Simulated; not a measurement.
## CH3BF (charge +1): single-point calculation

CH3BF, charge +1, computed with RKS PBE-D4/def2-TZVPP.

The geometry is a minimum found at another level. The geometry comes from this level: PBE0-D4/def2-TZVP.

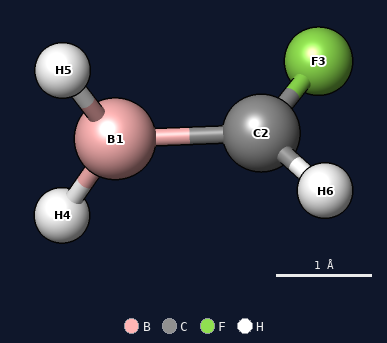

The structure (ball-and-stick view, seen at a tilt; atoms are numbered from 1 in the order of the input).

Results in brief

- outcome: converged
- total energy: −4464.5595 eV
- mean-field energy: −4464.5152 eV
- dispersion energy: −0.0444 eV
- SCF solution under orbital rotations: stable
- hardware: 2 threads of Arm Neoverse N1, 77 GiB of memory available, shared host
- wall time: 1.5 s (CPU time 2.8 s)
- peak memory: 0.11 GiB

The input
```yaml
crystal:
  periodic: [false, false, false]
  atoms:
    - {symbol: B, position_ang: [-0.617751, 0.080629, -0.498567]}
    - {symbol: C, position_ang: [0.562548, -0.058065, 0.481209]}
    - {symbol: F, position_ang: [1.549618, -0.787093, 0.237373]}
    - {symbol: H, position_ang: [-1.545367, -0.661099, -0.366419]}
    - {symbol: H, position_ang: [-0.575931, 0.963410, -1.303026]}
    - {symbol: H, position_ang: [0.626873, 0.462208, 1.449431]}
basis:
  gaussian: {orbitals: def2-TZVPP}
total_charge: 1
hamiltonian: {xc: pbe, dispersion: d4}
```

Run as:
```bash
dft run in.yaml --threads 2 --pin off --events-out ev --progress --plain --max-ram 4352MiB
```

What the program printed
```
Functional definition: PBE
  name "PBE"
  cite "Perdew, Burke & Ernzerhof, Phys. Rev. Lett. 77, 3865 (1996) doi:10.1103/PhysRevLett.77.3865"
  parent pbe
  parameter kappa = 0.804
  parameter beta = 0.06672455060314922
  exchange = pbe_x(kappa = kappa, mu = beta*pi^2/3)
  correlation = pbe_c(beta = beta)
682 factors; their error is unknown
mean field evaluation 1: about -4457.0882 eV, gradient 6.8e1 eV
mean field evaluation 2: about -4408.1712 eV, gradient 1.8e2 eV
mean field evaluation 4: about -4463.7394 eV, gradient 1.9e1 eV
mean field evaluation 8: about -4464.5329 eV, gradient 2.0e-1 eV
mean field evaluation 16: about -4464.5151 eV, gradient 9.2e-5 eV
mean field -4464.51512449 eV, -164.0679046680 hartree, gradient 1.5e-5 eV, S^2 0.000000; 0 other end points of the search recorded, 0 dependent functions left out
reference -4464.51515798 eV, -164.0679058987 hartree; 11, 11 occupied and 124, 124 virtual orbitals, 682 factors
Total energy: -4464.55954373 eV, -164.0695370449 hartree
```
